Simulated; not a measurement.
# AlGaNH (quintet): correlated methods under varied settings

Aim: run AlGaNH (quintet) at one geometry under a spread of methods and options, and see what each costs and gives.

Method: the settings change from run to run; program: unnamed code, Gaussian basis.

29 further runs of the same task are left out: 1 for a known fault of the program, 15 that didn't finish, 13 set aside as unsound or not needed. Runs told in other sessions of the task aren't counted.

### 1 What is computed

The geometry is a PBE0/def2-TZVP stationary point (not a proven minimum) of the parent state, kept for this charge and spin. No spin-orbit coupling is included. The filled d shell of Ga may be among the frozen orbitals whatever the setting's name suggests.

4 atoms, charge 0, spin multiplicity 5.

Atoms are counted from 1 here; the program's logs count them from 0.

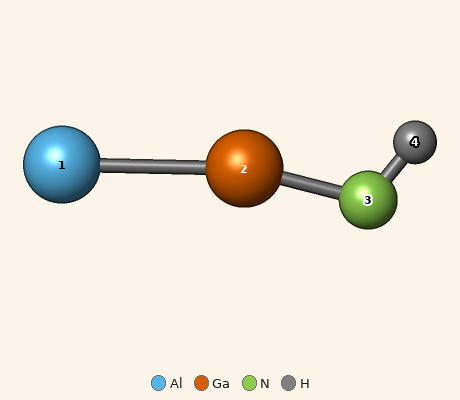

The structure; aluminium blue, gallium orange, nitrogen green, hydrogen grey; atoms are numbered from 1 in the order of the file.

### 2 MP2 on ROHF/STO-3G

Contents of in.yaml:

```yaml
crystal:
  periodic: [false, false, false]
  atoms:
    - {symbol: Al, position_ang: [0.000021, -0.136638, 2.881445]}
    - {symbol: Ga, position_ang: [0.000052, -0.021326, 0.384016]}
    - {symbol: N, position_ang: [0.000018, -0.338664, -1.338437]}
    - {symbol: H, position_ang: [-0.000090, 0.496627, -1.927023]}
basis:
  gaussian: {orbitals: STO-3G}
magnetization: {spin_polarized: false, initial_magnetization: 4}
hamiltonian: {pseudopotentials: {relativity: scalar}}
correlation: {method: mp2, electrons: outside_noble_gas}
accuracy: high
```

On the command line:

```console
$ dft run in.yaml --threads 1 --pin off --events-out ev --progress --plain --max-ram 2393MiB
```

Standard output:

```text
Functional definition: HF
  name "HF"
  cite "Fock, Z. Phys. 61, 126 (1930) doi:10.1007/BF01340294"
  parent pbe
  exchange = exact_x
  correlation = 0
505 factors; integrals over basis functions are off by at most 8.9e-9 eV
mean field evaluation 1: about -60101.8772 eV, gradient 4.9e1 eV
mean field evaluation 2: about -60101.9557 eV, gradient 4.9e1 eV
mean field evaluation 4: about -60108.6034 eV, gradient 1.9e1 eV
mean field evaluation 8: about -60114.5658 eV, gradient 6.6e0 eV
mean field evaluation 16: about -60118.0073 eV, gradient 1.5e0 eV
mean field evaluation 32: about -60118.0669 eV, gradient 3.5e-3 eV
mean field evaluation 64: about -60117.7716 eV, gradient 2.8e0 eV
mean field evaluation 96: about -60118.0647 eV, gradient 1.5e-1 eV
mean field evaluation 128: about -60111.5790 eV, gradient 6.1e0 eV
mean field evaluation 160: about -60118.0671 eV, gradient 1.2e-4 eV
mean field evaluation 192: about -60113.0308 eV, gradient 4.2e0 eV
mean field -60118.06713537 eV, -2209.2982177352 hartree, gradient 2.8e-8 eV, S^2 6.000000; 13 other end points of the search recorded, 0 dependent functions left out
mean field evaluation 224: about -60118.2783 eV, gradient 5.7e-2 eV
mean field evaluation 256: about -60118.2761 eV, gradient 9.6e-2 eV
mean field evaluation 288: about -60117.3175 eV, gradient 2.2e0 eV
20 core orbitals not correlated, not the lowest: weight in the atoms' cores, before any rotation towards them, 0.058 or more for the frozen orbitals, at most 0.039 for the correlated occupied ones
reference -60118.06713537 eV, -2209.2982177352 hartree; 8, 4 occupied and 5, 9 virtual orbitals, 505 factors
second order -1.26101388 eV of doubles, -0.09412771 eV of singles
Total energy: -60119.42227696 eV, -2209.3480182704 hartree
Relativity: scalar
```

It took 12 s on 1 thread of Arm Neoverse N1, shared host.

### 3 CISD/STO-3G

Changes to in.yaml since step 2:

```diff
@@ -10,4 +10,4 @@
 magnetization: {spin_polarized: false, initial_magnetization: 4}
-hamiltonian: {pseudopotentials: {relativity: scalar}}
-correlation: {method: mp2, electrons: outside_noble_gas}
-accuracy: high
+correlation: {active_space: {ras: {orbitals: [4, 4, 5], electrons: 12, max_holes: 2, max_particles: 2}, fixed_orbitals: true}}
+scf: {lower_state_search: off}
+output: {forces: true}
```

The command is unchanged.

Standard output:

```text
Functional definition: HF
  name "HF"
  cite "Fock, Z. Phys. 61, 126 (1930) doi:10.1007/BF01340294"
  parent pbe
  exchange = exact_x
  correlation = 0
these checks for a lower state are left out or cut short: starts, cluster_reference, orbital_swaps, neighbouring_geometries, increment
348 factors; integrals over basis functions are off by at most 1.3e-4 eV
mean field evaluation 1: about -59691.7304 eV, gradient 5.0e1 eV
mean field evaluation 2: about -59691.7845 eV, gradient 5.0e1 eV
mean field evaluation 4: about -59698.4720 eV, gradient 2.0e1 eV
mean field evaluation 8: about -59704.6770 eV, gradient 6.6e0 eV
mean field evaluation 16: about -59708.0304 eV, gradient 1.5e0 eV
mean field -59708.09102146 eV, -2194.2318734411 hartree, gradient 1.4e-10 eV, S^2 6.000000; 0 other end points of the search recorded, 0 dependent functions left out
reference -59708.09102146 eV, -2194.2318734411 hartree; 28, 24 occupied and 5, 9 virtual orbitals, 348 factors
state -59710.09144406 eV, -2194.3053876154 hartree
the calculation of the forces begins
mean field evaluation 32: about -59708.0910 eV, gradient 1.6e-10 eV
Total energy: -59710.09144406 eV, -2194.3053876154 hartree
Atom 0 at     0.000021    -0.136638     2.881445 Å, force    -0.000016    -0.062722     0.465900 eV/Å
Atom 1 at     0.000052    -0.021326     0.384016 Å, force     0.000144     1.163146     5.234872 eV/Å
Atom 2 at     0.000018    -0.338664    -1.338437 Å, force     0.000119    -2.976847    -4.358728 eV/Å
Atom 3 at    -0.000090     0.496627    -1.927023 Å, force    -0.000246     1.876422    -1.342044 eV/Å
Dipole moment:    -0.000037     0.160339     1.051080 e Å
Checks for a lower state left out: starts, cluster_reference, orbital_swaps, neighbouring_geometries, increment
```

It took 3.3 s on 1 thread of Arm Neoverse N1, shared host.

From the report: 10,813 determinants.

### 4 CCSD(T) on ROHF/cc-pVDZ

Contents of in.yaml:

```yaml
crystal:
  periodic: [false, false, false]
  atoms:
    - {symbol: Al, position_ang: [0.000021, -0.136638, 2.881445]}
    - {symbol: Ga, position_ang: [0.000052, -0.021326, 0.384016]}
    - {symbol: N, position_ang: [0.000018, -0.338664, -1.338437]}
    - {symbol: H, position_ang: [-0.000090, 0.496627, -1.927023]}
basis:
  gaussian: {orbitals: cc-pVDZ}
magnetization: {spin_polarized: false, initial_magnetization: 4}
correlation: {method: ccsd_t, electrons: valence}
scf: {omitted_lower_state_checks: [cluster_reference]}
output: {forces: true}
```

Launched as before.

Standard output:

```text
Functional definition: HF
  name "HF"
  cite "Fock, Z. Phys. 61, 126 (1930) doi:10.1007/BF01340294"
  parent pbe
  exchange = exact_x
  correlation = 0
these checks for a lower state are left out or cut short: cluster_reference
686 factors; integrals over basis functions are off by at most 9.3e-4 eV
mean field evaluation 1: about -60409.2423 eV, gradient 1.5e1 eV
mean field evaluation 2: about -60409.2510 eV, gradient 1.5e1 eV
mean field evaluation 4: about -60410.3721 eV, gradient 3.3e0 eV
mean field evaluation 8: about -60410.6163 eV, gradient 3.5e-1 eV
mean field evaluation 16: about -60410.6255 eV, gradient 2.0e-6 eV
mean field evaluation 32: about -60408.2869 eV, gradient 7.0e-1 eV
mean field evaluation 64: about -60409.7604 eV, gradient 2.7e0 eV
mean field -60410.62547366 eV, -2220.0495383645 hartree, gradient 2.0e-6 eV, S^2 6.000000; 10 other end points of the search recorded, 0 dependent functions left out
15 core orbitals not correlated: weight in the atoms' cores, before any rotation towards them, 1.000 or more for the frozen orbitals, at most 0.000 for the correlated occupied ones
reference -60410.62547366 eV, -2220.0495383645 hartree; 13, 9 occupied and 36, 40 virtual orbitals, 686 factors
second order -6.26303706 eV of doubles, -0.09124662 eV of singles
cycle   1  -6.87175868 eV  change   -5.2e-1 eV  update   9.3e-2
cycle   2  -7.15074434 eV  change   -2.8e-1 eV  update   4.3e-2
cycle   3  -7.23702429 eV  change   -8.6e-2 eV  update   3.0e-2
cycle   4  -7.25655585 eV  change   -2.0e-2 eV  update   1.7e-2
cycle   5  -7.26328072 eV  change   -6.7e-3 eV  update   8.4e-3
cycle   6  -7.26589299 eV  change   -2.6e-3 eV  update   3.4e-3
cycle   7  -7.26625445 eV  change   -3.6e-4 eV  update   1.4e-3
cycle   8  -7.26652318 eV  change   -2.7e-4 eV  update   5.9e-4
cycle   9  -7.26654833 eV  change   -2.5e-5 eV  update   2.6e-4
cycle  10  -7.26644145 eV  change    1.1e-4 eV  update   1.2e-4
cycle  11  -7.26643046 eV  change    1.1e-5 eV  update   6.1e-5
cycle  12  -7.26643303 eV  change   -2.6e-6 eV  update   3.2e-5
cycle  13  -7.26644534 eV  change   -1.2e-5 eV  update   1.5e-5
cycle  14  -7.26644950 eV  change   -4.2e-6 eV  update   7.5e-6
cycle  15  -7.26644758 eV  change    1.9e-6 eV  update   3.3e-6
cycle  16  -7.26644734 eV  change    2.4e-7 eV  update   1.6e-6
cycle  17  -7.26644724 eV  change    1.0e-7 eV  update   8.7e-7
cycle  18  -7.26644709 eV  change    1.5e-7 eV  update   4.4e-7
cycle  19  -7.26644733 eV  change   -2.4e-7 eV  update   2.1e-7
perturbative correction -0.29598715 eV, -0.0108773270 hartree
the calculation of the forces begins
Total energy: -60418.18790814 eV, -2220.3274527055 hartree
Atom 0 at     0.000021    -0.136638     2.881445 Å, force     0.000027     0.108344    -1.144483 eV/Å
Atom 1 at     0.000052    -0.021326     0.384016 Å, force     0.000041     0.492495     5.184147 eV/Å
Atom 2 at     0.000018    -0.338664    -1.338437 Å, force    -0.000005    -1.074135    -3.576364 eV/Å
Atom 3 at    -0.000090     0.496627    -1.927023 Å, force    -0.000063     0.473297    -0.463300 eV/Å
Dipole moment:    -0.000025     0.249557    -0.302605 e Å
Checks for a lower state left out: cluster_reference
```

It took 44 s on 1 thread of Arm Neoverse N1, shared host.

From the report: correlation -7.5624 eV; T1 0.033; largest double amplitude 0.08.

### 5 CCSD on ROHF/cc-pVDZ

Changes to in.yaml since step 4:

```diff
@@ -8,6 +8,4 @@
 basis:
-  gaussian: {orbitals: cc-pVDZ}
+  gaussian: {orbitals: cc-pVDZ, fitting: {mean_field: def2-universal-jkfit}}
 magnetization: {spin_polarized: false, initial_magnetization: 4}
-correlation: {method: ccsd_t, electrons: valence}
-scf: {omitted_lower_state_checks: [cluster_reference]}
-output: {forces: true}
+correlation: {method: ccsd, electrons: valence}
```

Launched as before.

Standard output:

```text
Functional definition: HF
  name "HF"
  cite "Fock, Z. Phys. 61, 126 (1930) doi:10.1007/BF01340294"
  parent pbe
  exchange = exact_x
  correlation = 0
489 factors; integrals over basis functions are off by at most 2.1e-1 eV
mean field evaluation 1: about -60409.2483 eV, gradient 1.5e1 eV
mean field evaluation 2: about -60410.1241 eV, gradient 6.1e0 eV
mean field evaluation 4: about -60410.4825 eV, gradient 1.2e0 eV
mean field evaluation 8: about -60410.6176 eV, gradient 2.3e-1 eV
mean field evaluation 16: about -60410.5406 eV, gradient 8.4e-1 eV
mean field evaluation 32: about -60410.6113 eV, gradient 4.3e-1 eV
mean field evaluation 64: about -60409.8304 eV, gradient 1.6e-3 eV
mean field evaluation 96: about -60409.8304 eV, gradient 8.8e-3 eV
mean field evaluation 128: about -60409.0513 eV, gradient 1.9e0 eV
mean field evaluation 160: about -60408.4857 eV, gradient 9.3e-4 eV
mean field evaluation 192: about -60407.6675 eV, gradient 2.9e-3 eV
mean field evaluation 224: about -60407.7464 eV, gradient 1.9e0 eV
mean field evaluation 256: about -60405.7619 eV, gradient 2.0e1 eV
mean field evaluation 288: about -60407.2669 eV, gradient 8.7e-2 eV
mean field evaluation 320: about -60408.8929 eV, gradient 4.0e-1 eV
mean field evaluation 352: about -60408.2891 eV, gradient 3.6e-1 eV
mean field evaluation 384: about -60407.0446 eV, gradient 5.6e0 eV
mean field evaluation 416: about -60407.2481 eV, gradient 3.4e0 eV
mean field evaluation 448: about -60409.1499 eV, gradient 2.4e0 eV
mean field evaluation 480: about -60408.2854 eV, gradient 5.3e-1 eV
mean field evaluation 512: about -60407.6676 eV, gradient 5.2e-2 eV
mean field evaluation 544: about -60407.6001 eV, gradient 1.2e0 eV
mean field -60410.62208772 eV, -2220.0494139333 hartree, gradient 2.7e-6 eV, S^2 6.000000; 17 other end points of the search recorded, 0 dependent functions left out
mean field evaluation 576: about -60409.1575 eV, gradient 1.2e1 eV
mean field evaluation 608: about -60407.8748 eV, gradient 3.6e0 eV
determinant -60410.62208772 eV, -2220.0494139333 hartree, with singles and doubles -60417.88578449 eV, -2220.3163498663 hartree
determinant -60409.83039123 eV, -2220.0203196239 hartree, with singles and doubles -60417.06960932 eV, -2220.2863559819 hartree
determinant -60408.88459572 eV, -2219.9855622800 hartree, with singles and doubles -60415.90844408 eV, -2220.2436839464 hartree
determinant -60408.48572488 eV, -2219.9709040471 hartree, with singles and doubles -60415.58367433 eV, -2220.2317488780 hartree
determinant -60408.29325794 eV, -2219.9638310174 hartree, with singles and doubles -60415.31674384 eV, -2220.2219393637 hartree
determinant -60408.29036035 eV, -2219.9637245331 hartree, with singles and doubles -60415.62091475 eV, -2220.2331174384 hartree
determinant -60407.66750146 eV, -2219.9408348910 hartree, with singles and doubles -60415.27424078 eV, -2220.2203774049 hartree
determinant -60407.56993132 eV, -2219.9372492545 hartree, with singles and doubles -60414.88000811 eV, -2220.2058896216 hartree
determinant -60407.26667867 eV, -2219.9261049253 hartree, with singles and doubles -60414.28496994 eV, -2220.1840223722 hartree
15 core orbitals not correlated: weight in the atoms' cores, before any rotation towards them, 1.000 or more for the frozen orbitals, at most 0.000 for the correlated occupied ones
reference -60410.62208772 eV, -2220.0494139333 hartree; 13, 9 occupied and 36, 40 virtual orbitals, 489 factors
second order -6.26271806 eV of doubles, -0.09124209 eV of singles
cycle   1  -7.26428284 eV  change   -5.9e-4 eV  update   3.4e-3
cycle   2  -7.26454860 eV  change   -2.7e-4 eV  update   2.4e-3
cycle   3  -7.26453175 eV  change    1.7e-5 eV  update   1.6e-3
cycle   4  -7.26502166 eV  change   -4.9e-4 eV  update   7.4e-4
cycle   5  -7.26649844 eV  change   -1.5e-3 eV  update   3.1e-4
cycle   6  -7.26687765 eV  change   -3.8e-4 eV  update   1.1e-4
cycle   7  -7.26688737 eV  change   -9.7e-6 eV  update   4.2e-5
cycle   8  -7.26687546 eV  change    1.2e-5 eV  update   1.9e-5
Total energy: -60417.88896318 eV, -2220.3164666807 hartree
```

Run time: 46 s. Hardware: 1 thread of Arm Neoverse N1, shared host.

From the report: correlation -7.2669 eV; T1 0.033; largest double amplitude 0.08.

### 6 CISD/def2-mTZVP

Changes to in.yaml since step 5:

```diff
@@ -8,4 +8,5 @@
 basis:
-  gaussian: {orbitals: cc-pVDZ, fitting: {mean_field: def2-universal-jkfit}}
+  gaussian: {orbitals: def2-mTZVP, fitting: {mean_field: def2-universal-jkfit}}
 magnetization: {spin_polarized: false, initial_magnetization: 4}
-correlation: {method: ccsd, electrons: valence}
+hamiltonian: {pseudopotentials: {relativity: none}}
+correlation: {active_space: {ras: {orbitals: [4, 4, 52], electrons: 12, max_holes: 2, max_particles: 2}, fixed_orbitals: true}}
```

The command is unchanged.

Standard output:

```text
Functional definition: HF
  name "HF"
  cite "Fock, Z. Phys. 61, 126 (1930) doi:10.1007/BF01340294"
  parent pbe
  exchange = exact_x
  correlation = 0
489 factors; integrals over basis functions are off by at most 4.0e-1 eV
mean field evaluation 1: about -60410.1941 eV, gradient 1.8e1 eV
mean field evaluation 2: about -60411.1614 eV, gradient 9.7e0 eV
mean field evaluation 4: about -60411.6695 eV, gradient 1.3e0 eV
mean field evaluation 8: about -60411.8039 eV, gradient 2.6e-1 eV
mean field evaluation 16: about -60411.7138 eV, gradient 1.6e0 eV
mean field evaluation 32: about -60411.8074 eV, gradient 3.7e-1 eV
mean field evaluation 64: about -60411.6372 eV, gradient 6.8e0 eV
mean field -60411.80869581 eV, -2220.0930209762 hartree, gradient 1.9e-6 eV, S^2 6.000000; 10 other end points of the search recorded, 0 dependent functions left out
reference -60411.80869581 eV, -2220.0930209762 hartree; 28, 24 occupied and 52, 56 virtual orbitals, 489 factors
state -60417.71449603 eV, -2220.3100551312 hartree
Total energy: -60417.71449603 eV, -2220.3100551312 hartree
```

It took 1.8 min on 1 thread of Arm Neoverse N1, shared host; peak memory 0.42 GiB.

From the report: 1,160,433 determinants.

### 7 MP2 on ROHF/cc-pVDZ

Contents of in.yaml:

```yaml
crystal:
  periodic: [false, false, false]
  atoms:
    - {symbol: Al, position_ang: [0.000021, -0.136638, 2.881445]}
    - {symbol: Ga, position_ang: [0.000052, -0.021326, 0.384016]}
    - {symbol: N, position_ang: [0.000018, -0.338664, -1.338437]}
    - {symbol: H, position_ang: [-0.000090, 0.496627, -1.927023]}
basis:
  gaussian: {orbitals: cc-pVDZ, fitting: {mean_field: def2-universal-jkfit}}
magnetization: {spin_polarized: false, initial_magnetization: 4}
correlation: {method: mp2, electrons: outside_noble_gas}
scf: {lower_state_search: full}
```

Same command.

Standard output:

```text
Functional definition: HF
  name "HF"
  cite "Fock, Z. Phys. 61, 126 (1930) doi:10.1007/BF01340294"
  parent pbe
  exchange = exact_x
  correlation = 0
489 factors; integrals over basis functions are off by at most 2.1e-1 eV
mean field evaluation 1: about -60409.2483 eV, gradient 1.5e1 eV
mean field evaluation 2: about -60410.1241 eV, gradient 6.1e0 eV
mean field evaluation 4: about -60410.4825 eV, gradient 1.2e0 eV
mean field evaluation 8: about -60410.6176 eV, gradient 2.3e-1 eV
mean field evaluation 16: about -60410.5058 eV, gradient 1.6e0 eV
mean field evaluation 32: about -60410.5865 eV, gradient 6.8e-1 eV
mean field evaluation 64: about -60409.8216 eV, gradient 6.9e-1 eV
mean field evaluation 96: about -60335.1028 eV, gradient 2.1e2 eV
mean field evaluation 128: about -60311.4553 eV, gradient 2.1e2 eV
mean field evaluation 160: about -60293.9418 eV, gradient 1.2e2 eV
mean field evaluation 192: about -60410.6081 eV, gradient 4.0e-1 eV
mean field evaluation 224: about -60375.9212 eV, gradient 1.3e2 eV
mean field -60410.62208772 eV, -2220.0494139333 hartree, gradient 2.7e-6 eV, S^2 6.000000; 16 other end points of the search recorded, 0 dependent functions left out
mean field evaluation 256: about -60410.2040 eV, gradient 4.5e0 eV
mean field evaluation 288: about -60407.3682 eV, gradient 3.2e0 eV
20 core orbitals not correlated: weight in the atoms' cores, before any rotation towards them, 0.856 or more for the frozen orbitals, at most 0.139 for the correlated occupied ones
reference -60410.62208772 eV, -2220.0494139333 hartree; 8, 4 occupied and 36, 40 virtual orbitals, 489 factors
second order -5.70623075 eV of doubles, -0.08991252 eV of singles
Total energy: -60416.41823099 eV, -2220.2624182698 hartree
```

Wall time 24 s (1 thread of Arm Neoverse N1, shared host).

### 8 All runs side by side

Where basis and cores are those of an earlier UCCSDT(Q)/cc-pVDZ run (-60417.6682 eV), and the records show the same count of frozen orbitals and kind of state, the miss against it is given; a blank cell means that this couldn't be shown.

| level | correlated | functions | energy (eV) | from UCCSDT(Q) (meV) | time |
| --- | --- | --- | --- | --- | --- |
| MP2 on ROHF/STO-3G (relativity set) | outside noble gas | 33 | -60119.4223 |  | 12 s |
| CISD/STO-3G | outside noble gas | 33 | -59710.0914 |  | 3.3 s |
| CCSD(T) on ROHF/cc-pVDZ | valence | 64 | -60418.1879 |  | 44 s |
| CCSD on ROHF/cc-pVDZ | valence | 64 | -60417.8890 |  | 46 s |
| CISD/def2-mTZVP | outside noble gas | 80 | -60417.7145 |  | 1.8 min |
| MP2 on ROHF/cc-pVDZ | outside noble gas | 64 | -60416.4182 | 1249.9 | 24 s |

### 9 Results

```
quantity                     value
    runs                         6
quickest        CISD/STO-3G, 3.3 s
 slowest  CISD/def2-mTZVP, 1.8 min
```

Total energies in different bases, with other cores or another treatment of relativity can't be set against each other. «valence» and «outside noble gas» are the program's key words; the logs give how many orbitals each freezes, and for Ga to Kr the 3d shell needn't follow the word's plain sense. CISD/def2-mTZVP took 31 times as long as CISD/STO-3G; the jobs differ in more than the method.
